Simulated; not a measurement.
## Electronic structure of Ga2P2S (slab) in real space

```yaml
crystal:
  lattice:
    - [3.84587, 0.00000, 0.00000]
    - [-1.92293, 3.33062, 0.00000]
    - [0.00000, 0.00000, 20.88873]
  atoms:
    - { symbol: P, position: [0.00000, 0.00000, 0.19149] }
    - { symbol: Ga, position: [0.33333, 0.66667, 0.22907] }
    - { symbol: P, position: [0.33333, 0.66667, 0.35129] }
    - { symbol: Ga, position: [0.66667, 0.33333, 0.37765] }
    - { symbol: S, position: [0.33333, 0.66667, 0.53707] }
```

A point of a scan over the structure, not its minimum; not relaxed (largest force 0.5 eV/Å); PAW files of the earlier set (soft_1); spin-polarised.

Computed with DFT PBEsol, scalar-relativistic, plane waves, PAW.

Core electrons are frozen (PAW), and the valence fields are smoothed inside the atomic spheres.

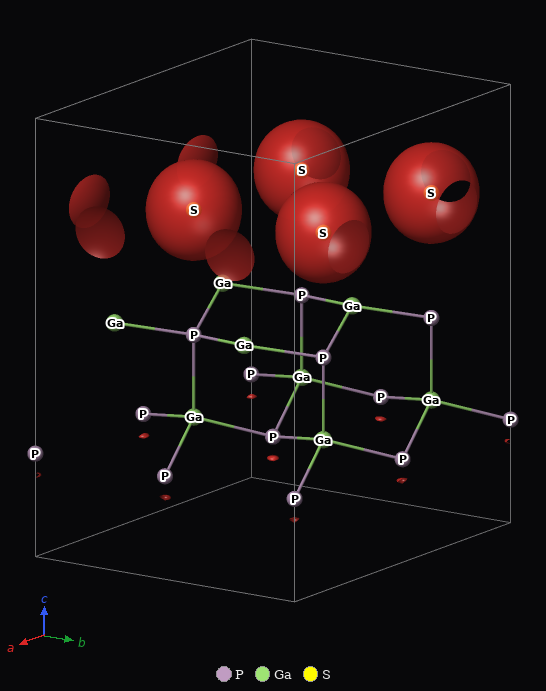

Figure 1. Isosurfaces of the magnetisation density (up minus down) at +0.04 (red) and −0.04 e/Å³ (blue), seen at an oblique angle. Sticks mark near contacts.

Describe the spin distribution.

Answer. The spin density sits on S: +1.7 μB in one cell of 5 atoms, with smaller moments on other sites: P (up to +0.07 μB): a single local moment. The cell of the calculation (5 atoms) carries 1.9 μB of net spin moment. Only one sign reaches the isovalue.

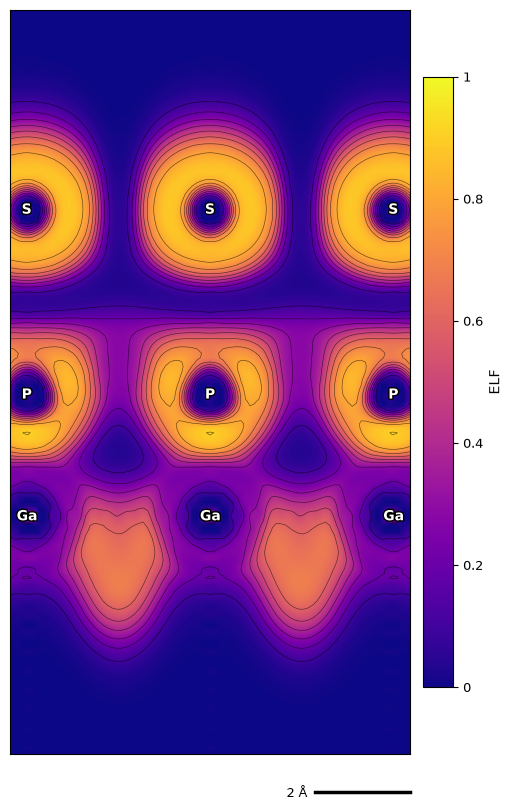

Figure 2. Electron localisation function on the (010) plane of the calculation cell, a cut from vacuum to vacuum.

What does the map show?

Answer. Atoms in the plane: Ga, P and S. S–S (3.85 Å): the ELF is about 0.05 at the midpoint: no localised pair shows between them. P–S (3.88 Å): the ELF is about 0.05 at the midpoint: no shared electron pair shows on this line. Ga–P (2.55 Å): the ELF peaks at about 0.90 in the valence shell of P, 0.8 Å from its nucleus, and is about 0.65 at the midpoint.

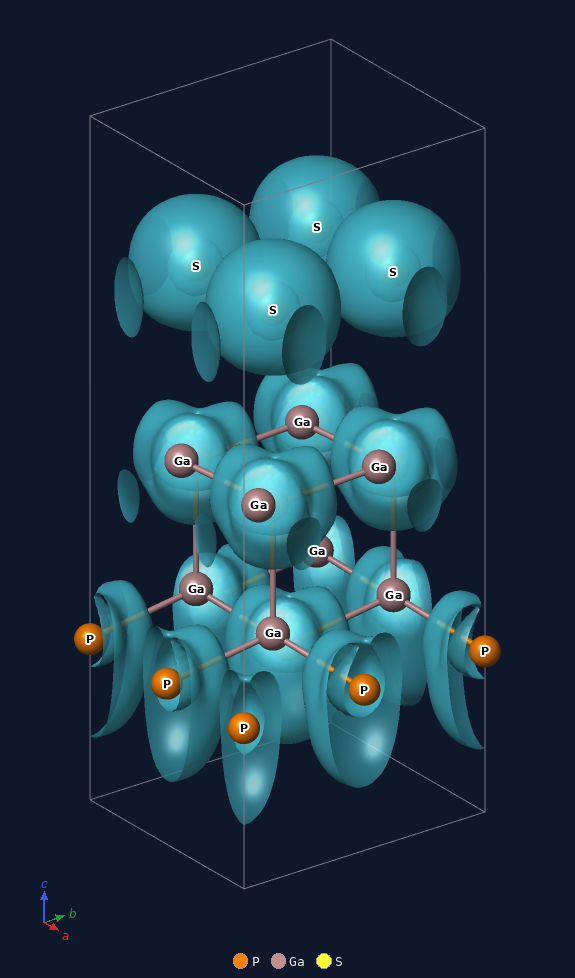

Figure 3. Isosurface of the ELF at 0.7 (cyan), seen slightly off an axis. Core shells and regions of very low density are left out. Sticks mark near contacts.

Identify the bonds, lone pairs and shells in this picture.

Answer. The surface consists of one region on P in which the atom's valence shell and bonds are merged, one region wrapped around P (its valence shell) and one region wrapped around S (its valence shell), counted in one cell of 5 atoms. Counts are for one cell; the picture repeats the cell along the surface. Profiles from the grid: Ga–P (2.29 Å): the ELF peaks at about 0.90 in the valence shell of P, 0.9 Å from its nucleus, and is about 0.75 at the midpoint.

Does the calculation give a band gap?

Answer. It is gapless in this calculation (a metal or semimetal).

The PBEsol single point behind this (5 atoms in its input) took 15 s of wall time on one thread of Intel Xeon 6975P-C (Granite Rapids), with a peak memory of 0.54 GiB. Command: `dft run input.yaml --threads 1 --pin off --max-ram 3072MiB --backend cpu --events-out ev --progress --plain --runs-dir out`. The host was shared, so the time is rough. The program was a development build.
